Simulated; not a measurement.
**Run report: ZnSe, geometry relaxation**

System: ZnSe (F-43m, 2 atoms in the cell).
Method: DFT HSE06, scalar-relativistic, plane waves, PAW, no spin polarisation (unnamed code).

The structure derives from an entry of the Crystallography Open Database. Figures and captions count atoms from 1; the log counts them from 0 in places.

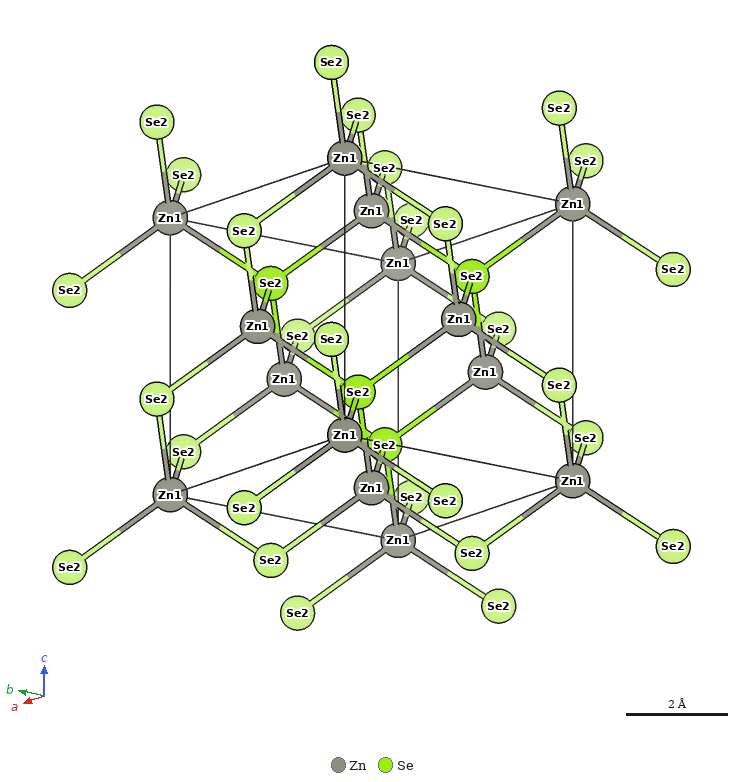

*The structure as given in the input (ball-and-stick view of the cell 4 times as large as that of the calculation, set on its symmetry axes, seen at an oblique angle; neighbours outside the cell are drawn fainter; atoms are numbered from 1 in the order of the input).*

Near neighbours in the crystal (not all of them lie inside the picture): Zn has 4 Se at 2.47 Å; Se has 4 Zn at 2.47 Å.

### The input
```yaml
crystal:
  lattice:
    - [0.0, 2.8505944816, 2.8505944816]
    - [2.8505944816, 0.0, 2.8505944816]
    - [2.8505944816, 2.8505944816, 0.0]
  atoms:
    - { symbol: Zn, position: [0.0, 0.0, 0.0] }
    - { symbol: Se, position: [0.25, 0.25, 0.25] }
basis:
  ecutwfc: 420
kpoints:
  mp_grid: { grid: [6, 6, 6] }
hamiltonian:
  xc: hse06
scf:
  occupations: { method: fixed }
output:
  forces: true
  stress: true
  eigenvalues: true
relax:
  adjacent_minimum: "off"
  f_tol: 0.001
  max_steps: 60
  cell: { stress_tol: 0.01 }
```

Launch command:
```bash
dft run input.yaml --threads 4 --pin off --max-ram 10240MiB --backend cpu --events-out ev --progress --plain --runs-dir out
```

### Log
```
Engine: dft, aarch64-unknown-linux-gnu
Pseudopotentials: kind: paw
Pseudopotential: Zn, paw, valence charge 12, recommended cutoff 420 eV (normal), Zn.paw
Pseudopotential: Se, paw, valence charge 16, recommended cutoff 420 eV (normal), Se.paw
Functional definition: HSE06
  parameter a = 0.25
  parameter omega = 0.11/bohr
  exchange = pbe_x - a*pbe_x_sr(omega) + a*exact_x_sr(omega)
  correlation = pbe_c
davidson cushion auto → on  (no smearing: the cushion is to keep the highest requested band from converging to the state above it; pin scf.eigensolver.cushion to override)
Crystal: 2 atoms, lattice volume = 46.327 Å³
Basis set: ecut = 420 eV, 893 PW (Γ), exchange–correlation on 54×54×54 points (8 copies of the dense FFT grid, shifted against one another)
Bands: 18, of which v1, the nominal top of the filled ones, is band 14 counted from 1 (13 counted from 0)
Symmetry: 24 space group operations
Space group: F-43m (ITA 216), of the structure as read, at distance tolerance 3.6e-5 Å
k-points: 16 of 216 (time reversal used)
Non-local potential: Zn, projectors of the file, l = 0: 2, l = 1: 2, l = 2: 3, l = 3: 1
Non-local potential: Se, projectors of the file, l = 0: 2, l = 1: 2, l = 2: 3, l = 3: 1
PAW form: soft (Blöchl's): semilocal exchange-correlation on the pseudo side does not see the compensation charge
PAW frozen core: Zn, regenerated for the run's functional, and the local potential with it (the file was generated under x = pbe(κ = 0.804, μ = 0.2195149727645171), c = pbe(β = 0.06672455060314922))
PAW frozen core: Se, regenerated for the run's functional, and the local potential with it (the file was generated under x = pbe(κ = 0.804, μ = 0.2195149727645171), c = pbe(β = 0.06672455060314922))
PAW one-centre angular grid: Zn, 590 points (default); XC on 64 Gauss nodes
PAW one-centre angular grid: Se, 590 points (default); XC on 64 Gauss nodes
Initial density: superposition of atomic densities (neutral atoms: chi_scale 0, normalization atom), corrected by the library's trained network
Initial wavefunctions: pseudopotential atomic-orbital guess
Functional: x = pbe(κ = 0.804, μ = 0.2195149727645171), c = pbe(β = 0.06672455060314922), warm-up for x = pbe(κ = 0.804, μ = 0.2195149727645171) + 0.25 (exact − pbe) at short range (hse, ω = 0.20786987370883472 Å⁻¹), c = pbe(β = 0.06672455060314922); HSE06 as pw.x's `hse` composes it (authors' and Libxc's form: `xc: wpbeh`)
SCF iter   1: F=—  HF=-8789.531110 eV  |F-HF|=—  |Δ(HF+E_count)|=         —  Δρ=1.64e-3  dr2=1.30e-3  ethr=1.77e-3  ⟨swp⟩=8.1  Hψ=1347  notcnv=0
preconditioner: auto → none  [insulator: Δε(μ)=1.216 eV  Ē_g=11.865 eV  n_scr=14 (ndim 8)  ℏωp=23.1 eV  f_vac=0.125]
SCF iter   2: F=—  HF=-8789.530821 eV  |F-HF|=—  |Δ(HF+E_count)|=   2.89e-4  Δρ=1.32e-3  dr2=5.67e-4  ethr=4.63e-6  ⟨swp⟩=4.4  Hψ=1092  notcnv=0
iter 3 solved again at ethr=2.19e-8 eV; its pass at ethr=2.02e-6 eV (dr2=6.14e-6 eV) is discarded
SCF iter   3: F=-8789.530597 eV  HF=-8789.530580 eV  |F-HF|=1.67e-5  |Δ(HF+E_count)|=   2.41e-4  Δρ=1.56e-4  dr2=6.15e-6  ethr=2.19e-8  ⟨swp⟩=2.9  Hψ=1554  notcnv=0
SCF 1 stopped early in 3 iterations: F = -8789.530597 eV  dr2 = 6.15e-6
  greatest PAW one-centre occupation: 1.000 electrons in one spin orbital (limit 2), on the Se atom at site 1 (counted from 0), in its partial waves of l = 2
Initial density: handed on by an earlier stage of this run
Initial wavefunctions: those handed on with the density
Functional: x = pbe(κ = 0.804, μ = 0.2195149727645171) + 0.25 (exact − pbe) at short range (hse, ω = 0.20786987370883472 Å⁻¹), c = pbe(β = 0.06672455060314922); HSE06 as pw.x's `hse` composes it (authors' and Libxc's form: `xc: wpbeh`)
Exchange kernel: α = 0.2500, screened, ω = 0.2079 Å⁻¹, Wigner–Seitz truncation, v(0) = 1046.6662 eV·Å³, q-mesh 6×6×6, nearest image of the exchange supercell L = 24.19 Å, pair-density grid 15×15×15, without the augmentation charges, whose exchange is taken in its separable form by FFT convolution over the k-point mesh (sized by the pseudopotential files, 24×24×24 at the most), smooth part of the exact exchange by density-matrix convolution
Frozen-core exchange: fock
SCF iter   1: F=—  HF=-8791.204356 eV  |F-HF|=—  |Δ(HF+E_count)|=         —  Δρ=2.00e-2  dr2=9.46e-2  ethr=2.20e-7  ⟨swp⟩=7.4  Hψ=1638  notcnv=0
preconditioner: auto → none  [insulator: Δε(μ)=2.280 eV  Ē_g=14.369 eV  n_scr=14 (ndim 8)  ℏωp=23.1 eV  f_vac=0.125]
SCF iter   2: F=—  HF=-8791.173374 eV  |F-HF|=—  |Δ(HF+E_count)|=   3.10e-2  Δρ=2.79e-3  dr2=5.35e-3  ethr=2.20e-7  ⟨swp⟩=5.1  Hψ=1384  notcnv=0
SCF iter   3: F=—  HF=-8791.178613 eV  |F-HF|=—  |Δ(HF+E_count)|=   5.24e-3  Δρ=4.36e-3  dr2=4.05e-3  ethr=2.20e-7  ⟨swp⟩=4.9  Hψ=1292  notcnv=0
SCF iter   4: F=—  HF=-8791.178240 eV  |F-HF|=—  |Δ(HF+E_count)|=   3.72e-4  Δρ=1.77e-3  dr2=6.49e-4  ethr=2.20e-7  ⟨swp⟩=4.0  Hψ=1008  notcnv=0
SCF iter   5: F=—  HF=-8791.179209 eV  |F-HF|=—  |Δ(HF+E_count)|=   9.69e-4  Δρ=7.77e-4  dr2=1.43e-4  ethr=2.20e-7  ⟨swp⟩=4.0  Hψ=941  notcnv=0
SCF iter   6: F=-8791.179132 eV  HF=-8791.179132 eV  |F-HF|=3.30e-7  |Δ(HF+E_count)|=   7.69e-5  Δρ=1.85e-5  dr2=6.31e-6  ethr=2.20e-7  ⟨swp⟩=4.0  Hψ=921  notcnv=0
SCF 2 stopped early in 6 iterations: F = -8791.179132 eV  dr2 = 6.31e-6
hybrid outer 1: dexx = +1.243e-2 eV, tail = 7.81e-5 eV
Exchange kernel: α = 0.2500, screened, ω = 0.2079 Å⁻¹, Wigner–Seitz truncation, v(0) = 1046.6662 eV·Å³, q-mesh 6×6×6, nearest image of the exchange supercell L = 24.19 Å, pair-density grid 15×15×15, without the augmentation charges, whose exchange is taken in its separable form by FFT convolution over the k-point mesh (sized by the pseudopotential files, 24×24×24 at the most), smooth part of the exact exchange by density-matrix convolution
Frozen-core exchange: fock
SCF iter   1: F=—  HF=-8791.178775 eV  |F-HF|=—  |Δ(HF+E_count)|=         —  Δρ=9.78e-5  dr2=2.65e-6  ethr=1.39e-6  ⟨swp⟩=2.6  Hψ=655  notcnv=0
preconditioner: auto → none  [insulator: Δε(μ)=2.335 eV  Ē_g=14.097 eV  n_scr=14 (ndim 8)  ℏωp=23.1 eV  f_vac=0.126]
SCF iter   2: F=—  HF=-8791.178775 eV  |F-HF|=—  |Δ(HF+E_count)|=   1.31e-7  Δρ=2.98e-5  dr2=3.03e-7  ethr=8.72e-9  ⟨swp⟩=4.0  Hψ=1082  notcnv=0
SCF iter   3: F=—  HF=-8791.178776 eV  |F-HF|=—  |Δ(HF+E_count)|=   8.98e-7  Δρ=2.26e-5  dr2=1.30e-7  ethr=5.40e-10  ⟨swp⟩=4.2  Hψ=975  notcnv=0
SCF iter   4: F=—  HF=-8791.178776 eV  |F-HF|=—  |Δ(HF+E_count)|=   3.09e-8  Δρ=6.68e-6  dr2=1.06e-8  ethr=4.20e-10  ⟨swp⟩=3.0  Hψ=685  notcnv=0
SCF iter   5: F=-8791.178776 eV  HF=-8791.178776 eV  |F-HF|=6.38e-10  |Δ(HF+E_count)|=   1.39e-8  Δρ=1.12e-6  dr2=7.92e-10  ethr=3.13e-11  ⟨swp⟩=3.9  Hψ=816  notcnv=0  defer=2
SCF 3 stopped early in 5 iterations: F = -8791.178776 eV  dr2 = 7.92e-10
hybrid outer 2: dexx = +9.841e-7 eV, tail = 3.56e-8 eV, Δε = 3.66e-3 eV (about 1.23e-4 eV left of the loop's levels)
Exchange kernel: α = 0.2500, screened, ω = 0.2079 Å⁻¹, Wigner–Seitz truncation, v(0) = 1046.6662 eV·Å³, q-mesh 6×6×6, nearest image of the exchange supercell L = 24.19 Å, pair-density grid 15×15×15, without the augmentation charges, whose exchange is taken in its separable form by FFT convolution over the k-point mesh (sized by the pseudopotential files, 24×24×24 at the most), smooth part of the exact exchange by density-matrix convolution
Frozen-core exchange: fock
SCF iter   1: F=—  HF=-8791.178776 eV  |F-HF|=—  |Δ(HF+E_count)|=         —  Δρ=2.55e-6  dr2=1.54e-9  ethr=6.36e-10  ⟨swp⟩=3.2  Hψ=661  notcnv=0
preconditioner: auto → none  [insulator: Δε(μ)=2.336 eV  Ē_g=14.098 eV  n_scr=14 (ndim 8)  ℏωp=23.1 eV  f_vac=0.126]
SCF iter   2: F=—  HF=-8791.178776 eV  |F-HF|=—  |Δ(HF+E_count)|=  2.84e-10  Δρ=8.92e-7  dr2=3.23e-10  ethr=5.00e-12  ⟨swp⟩=4.0  Hψ=1025  notcnv=0
SCF iter   3: F=—  HF=-8791.178776 eV  |F-HF|=—  |Δ(HF+E_count)|=  2.36e-11  Δρ=3.38e-7  dr2=1.11e-10  ethr=1.00e-12  ⟨swp⟩=2.0  Hψ=640  notcnv=0
SCF iter   4: F=—  HF=-8791.178776 eV  |F-HF|=—  |Δ(HF+E_count)|=  4.29e-10  Δρ=3.37e-7  dr2=3.42e-11  ethr=1.00e-12  ⟨swp⟩=3.8  Hψ=771  notcnv=0
SCF iter   5: F=-8791.178776 eV  HF=-8791.178776 eV  |F-HF|=1.82e-12  |Δ(HF+E_count)|=  1.82e-11  Δρ=4.23e-8  dr2=1.45e-12  ethr=1.00e-12  ⟨swp⟩=2.0  Hψ=640  notcnv=0
SCF 4 stopped early in 5 iterations: F = -8791.178776 eV  dr2 = 1.45e-12
hybrid outer 3: dexx = +4.603e-10 eV, tail = 1.14e-11 eV, Δε = 1.04e-4 eV (about 3.60e-6 eV left of the loop's levels)
Exchange kernel: α = 0.2500, screened, ω = 0.2079 Å⁻¹, Wigner–Seitz truncation, v(0) = 1046.6662 eV·Å³, q-mesh 6×6×6, nearest image of the exchange supercell L = 24.19 Å, pair-density grid 15×15×15, without the augmentation charges, whose exchange is taken in its separable form by FFT convolution over the k-point mesh (sized by the pseudopotential files, 24×24×24 at the most), smooth part of the exact exchange by density-matrix convolution
Frozen-core exchange: fock
SCF iter   1: F=—  HF=-8791.178776 eV  |F-HF|=—  |Δ(HF+E_count)|=         —  Δρ=2.84e-8  dr2=4.72e-13  ethr=1.00e-12  ⟨swp⟩=3.3  Hψ=663  notcnv=0
SCF iter   2: F=-8791.178776 eV  HF=-8791.178776 eV  |F-HF|=3.64e-12  |Δ(HF+E_count)|=  1.82e-12  Δρ=2.51e-8  dr2=1.47e-13  ethr=1.00e-12  ⟨swp⟩=2.0  Hψ=640  notcnv=0
SCF 5 converged in 2 iterations: F = -8791.178776 eV  dr2 = 1.47e-13
  Residual-converged pass: ⟨swp⟩=4.0  Hψ=894  notcnv=0  max |occ|·‖R‖ = 1.0e-8 eV (tolerance 1.0e-8 eV)  dr2=2.11e-13  dr2_onsite=9.41e-14  max |Δocc| = 0.0e0
hybrid outer 4: dexx = +8.527e-14 eV, tail = 4.69e-13 eV, Δε = 2.39e-6 eV (about 3.09e-6 eV left of the loop's levels)
relax step   1: F+E_penalty+E_count = -8791.17877588 eV  Δ(F+E_penalty+E_count) = +0.000e0 eV  max|allowed force component| = 1.180e-16 eV/Å  Δτ_max = 0.0000 Å  P = +0.008 GPa  Ω = 46.327 Å³  (21 SCF iters, accepted)
Exchange kernel: α = 0.2500, screened, ω = 0.2079 Å⁻¹, Wigner–Seitz truncation, v(0) = 1046.6662 eV·Å³, q-mesh 6×6×6, nearest image of the exchange supercell L = 24.19 Å, pair-density grid 15×15×15, without the augmentation charges, whose exchange is taken in its separable form by FFT convolution over the k-point mesh (sized by the pseudopotential files, 24×24×24 at the most), smooth part of the exact exchange by density-matrix convolution
Frozen-core exchange: fock
iter 1 solved again at ethr=1.00e-12 eV; its pass at ethr=1.00e-1 eV (dr2=2.18e-13 eV) is discarded
SCF iter   1: F=—  HF=-8791.178776 eV  |F-HF|=—  |Δ(HF+E_count)|=         —  Δρ=3.21e-8  dr2=2.63e-13  ethr=1.00e-12  ⟨swp⟩=13.4  Hψ=1757  notcnv=0  reapply=2
preconditioner: auto → none  [insulator: Δε(μ)=2.851 eV  Ē_g=14.421 eV  n_scr=14 (ndim 8)  ℏωp=23.1 eV  f_vac=0.126]
SCF iter   2: F=-8791.178776 eV  HF=-8791.178776 eV  |F-HF|=0.00e0  |Δ(HF+E_count)|=  1.82e-12  Δρ=4.37e-9  dr2=3.09e-14  ethr=1.00e-12  ⟨swp⟩=2.0  Hψ=640  notcnv=0
SCF 6 converged in 2 iterations: F = -8791.178776 eV  dr2 = 3.09e-14
hybrid outer 1: dexx = +2.842e-14 eV, tail = 1.20e-13 eV
Exchange kernel: α = 0.2500, screened, ω = 0.2079 Å⁻¹, Wigner–Seitz truncation, v(0) = 1046.6662 eV·Å³, q-mesh 6×6×6, nearest image of the exchange supercell L = 24.19 Å, pair-density grid 15×15×15, without the augmentation charges, whose exchange is taken in its separable form by FFT convolution over the k-point mesh (sized by the pseudopotential files, 24×24×24 at the most), smooth part of the exact exchange by density-matrix convolution
Frozen-core exchange: fock
SCF iter   1: F=—  HF=-8791.178776 eV  |F-HF|=—  |Δ(HF+E_count)|=         —  Δρ=7.57e-9  dr2=2.25e-14  ethr=1.00e-12  ⟨swp⟩=10.5  Hψ=1000  notcnv=0
preconditioner: auto → none  [insulator: Δε(μ)=2.336 eV  Ē_g=14.101 eV  n_scr=14 (ndim 8)  ℏωp=23.1 eV  f_vac=0.126]
SCF iter   2: F=-8791.178776 eV  HF=-8791.178776 eV  |F-HF|=3.64e-12  |Δ(HF+E_count)|=  1.82e-12  Δρ=5.24e-9  dr2=7.17e-15  ethr=1.00e-12  ⟨swp⟩=2.0  Hψ=640  notcnv=0
SCF 7 converged in 2 iterations: F = -8791.178776 eV  dr2 = 7.17e-15
  Residual-converged pass: ⟨swp⟩=3.1  Hψ=708  notcnv=0  max |occ|·‖R‖ = 9.4e-9 eV (tolerance 1.0e-8 eV)  dr2=1.56e-14  dr2_onsite=7.19e-15  max |Δocc| = 0.0e0
hybrid outer 2: dexx = +5.684e-14 eV, tail = 2.29e-14 eV, Δε = 6.95e-7 eV (about 6.95e-7 eV left of the loop's levels)
the search or the solves at the SCF's close seem to have found levels that the self-consistency loop had missed (the run counts 1). By its estimate they hold under 1e-12 electrons; where the run keeps them, the occupations were computed again with them
relax step   2: F+E_penalty+E_count = -8791.17877588 eV  Δ(F+E_penalty+E_count) = +0.000e0 eV  max|allowed force component| = 1.457e-16 eV/Å  Δτ_max = 0.0000 Å  P = +0.008 GPa  Ω = 46.327 Å³  stress off target by 8.30e-3 GPa  SCF on the basis re-selected at this cell (its energy is not comparable with the rows above)  (4 SCF iters)
basis re-selected at this cell: Δ(F+E_penalty+E_count) = +0.000e0 eV, ΔP = +0.000 GPa vs the last step (what re-selecting the basis moved, of the pressure what is left beyond the Pulay correction that the steps carried, after the strain that the cell walked since its last selection, with what the two solves' SCF thresholds leave and, on support functions, any second-order correction that the steps lacked; it is no measure of the basis error at this ecutwfc). This SCF's stress stands 8.30e-3 GPa from its target on what of the cell is left free (relax.cell.stress_tol is 1.00e-2 GPa) and its largest allowed force component is 1.46e-16 eV/Å (relax.f_tol is 1.00e-3 eV/Å): within both
hybrid SCF converged: 2 outer / 4 inner (+0 warm-up), last move |dexx| = 5.68e-14 eV, tail = 2.29e-14 eV
Stability not checked: this state was not tested for a lower state beside it, because the functional holds exact exchange (a hybrid, or Hartree-Fock), whose exchange loop this test does not read (fock_operator; see scf.lower_state_search)
Free energy (F): -8791.178776 eV
Frozen-core exchange: fock
Harris-Foulkes:  -8791.178776 eV  (|F-HF|=3.64e-12)
Internal energy: -8791.178776 eV  (E = F + TS)
E sigma→0 (E₀):  -8791.178776 eV
Fermi energy:    5.898318 eV
--- Per-component energies (eV) ---
  E_band       = -460.290856
  E_kinetic    = 248.584862
  E_local      = -4427.984210  (includes V_loc(G=0)·N_el)
  E_nonlocal   = 22.523301
  E_hartree    = 2055.190244
  E_xc         = -192.137659
  E_vxc        = -119.808844  (∫ρ·V_xc dr)
  E_exx        = -110.127221  (= α·E_x^exact, valence–valence)
  E_paw        = -3681.884600  (= ΣΔE_a)
  E_vpaw       = -73.731050  (= ΣTr[D̂ρ^β])
  E_aug_tail   = -0.000964  (compensation charges beyond the density's cutoff)
  E_ewald      = -2704.912216
  E_core_change = -0.430313  (= ΣΔE_core)
  E_smearing   = -0.000000  (= −TS)
  E_closure    = -0.000000  (closes the sum)
  Σ components = -8791.178776   (vs F -8791.178776, Δ=-1.82e-12)
--- Forces (eV/Å), atoms counted from 1 ---
  atom   1  Zn     0.00000000    -0.00000000    -0.00000000
  atom   2  Se    -0.00000000     0.00000000    -0.00000000
  max |Σ_I F_I| component: 1.53e-16 eV/Å
--- Stress (GPa, compression-positive) ---
        0.008297       0.000000      -0.000000
       -0.000000       0.008297       0.000000
       -0.000000       0.000000       0.008297
  P = ⅓ Tr σ = 0.0083 GPa (0.083 kbar)
--- Band table (eV; the first three rows and the last of 16) ---
  k-point 0: bands = ["-44.4512", "-44.4512", "-44.4512", "-44.4463", "-44.4463", "-8.3431", "-2.2969", "-2.2969", "-2.2969", "-1.9855", "-1.9855", "5.8983", "5.8983", "5.8983", "8.2339", "12.8483", "12.8483", "12.8483"]
  k-point 1: bands = ["-44.4512", "-44.4512", "-44.4512", "-44.4463", "-44.4463", "-8.1577", "-2.2741", "-2.2741", "-2.2558", "-1.9871", "-1.9871", "3.9790", "5.6430", "5.6430", "9.4840", "12.8729", "13.2674", "13.2674"]
  k-point 2: bands = ["-44.4511", "-44.4511", "-44.4511", "-44.4463", "-44.4463", "-7.7451", "-2.2354", "-2.2354", "-2.0604", "-1.9815", "-1.9815", "1.6142", "5.2048", "5.2048", "9.6588", "13.5163", "13.5163", "14.6098"]
  k-point 15: bands = ["-44.4512", "-44.4511", "-44.4510", "-44.4462", "-44.4462", "-7.2315", "-2.1662", "-2.1261", "-2.0482", "-1.9715", "-1.6839", "1.0068", "3.1457", "3.3086", "11.3090", "11.8400", "15.3803", "15.6758"]
--- Relaxed structure (1 steps of the walk, 1 accepted, 1 SCFs on fresh bases) ---
  F+E_penalty+E_count = -8791.17877588 eV   max|allowed force component| = 1.457e-16 eV/Å   (the final SCF, on the basis selected at the relaxed cell)
  cell:  # Å, volume = 46.3272 Å³
    - [0.0, 2.8505944816, 2.8505944816]
    - [2.8505944816, 0.0, 2.8505944816]
    - [2.8505944816, 2.8505944816, 0.0]
  atoms:
    - { symbol: Zn, position: [0.0, 0.0, 0.0] }
    - { symbol: Se, position: [0.25, 0.25, 0.25] }
```

### Trajectory as extended XYZ (Å, eV, eV/Å), 2 frames, from step=1 to step=2
```
2
Lattice="0.0000 2.8506 2.8506 2.8506 0.0000 2.8506 2.8506 2.8506 0.0000" Properties=species:S:1:pos:R:3:forces:R:3 step=1 energy=-8791.17878 pressure_GPa=0.01
Zn    0.0000    0.0000    0.0000    0.0000   0.0000   0.0000
Se    1.4253    1.4253    1.4253    0.0000   0.0000   0.0000
2
Lattice="0.0000 2.8506 2.8506 2.8506 0.0000 2.8506 2.8506 2.8506 0.0000" Properties=species:S:1:pos:R:3:forces:R:3 step=2 energy=-8791.17878 pressure_GPa=0.01
Zn    0.0000    0.0000    0.0000    0.0000   0.0000   0.0000
Se    1.4253    1.4253    1.4253    0.0000   0.0000   0.0000
```

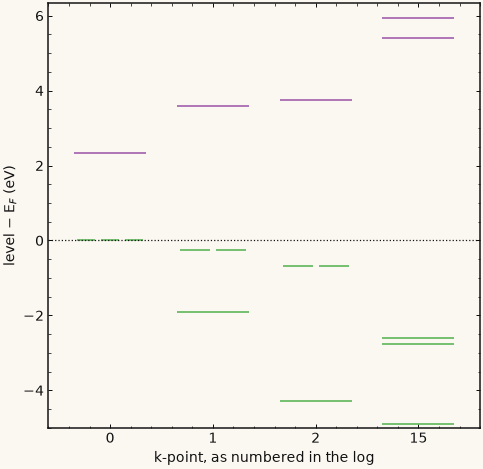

*Kohn–Sham levels near the Fermi level (dotted) at the few k-points that the log prints; levels within 0.02 eV of each other stand side by side.*

Among these points the highest filled and lowest empty levels are 2.34 eV apart, which is the gap on the mesh.

### Summary

| quantity | value |
| --- | --- |
| outcome | converged |
| space group (tolerance 0.01 Å) | F-43m (216) |
| electrons treated | 28 |
| free energy | −8791.1788 eV |
| Fermi energy | 5.898 eV |
| gap on the k-point mesh | 2.34 eV |
| pressure | 0.01 GPa |
| final volume | 46.33 Å³ |
| largest force (length of the vector) at the end | under 0.001 eV/Å |
| final cell | a = 4.031 Å, b = 4.031 Å, c = 4.031 Å, α = 60.00°, β = 60.00°, γ = 60.00° |
| hardware | 4 threads of Arm Neoverse V1, 24 GiB of memory available, shared host |
| wall time | 25 s (CPU time 93 s) |
| peak memory | 1.5 GiB |
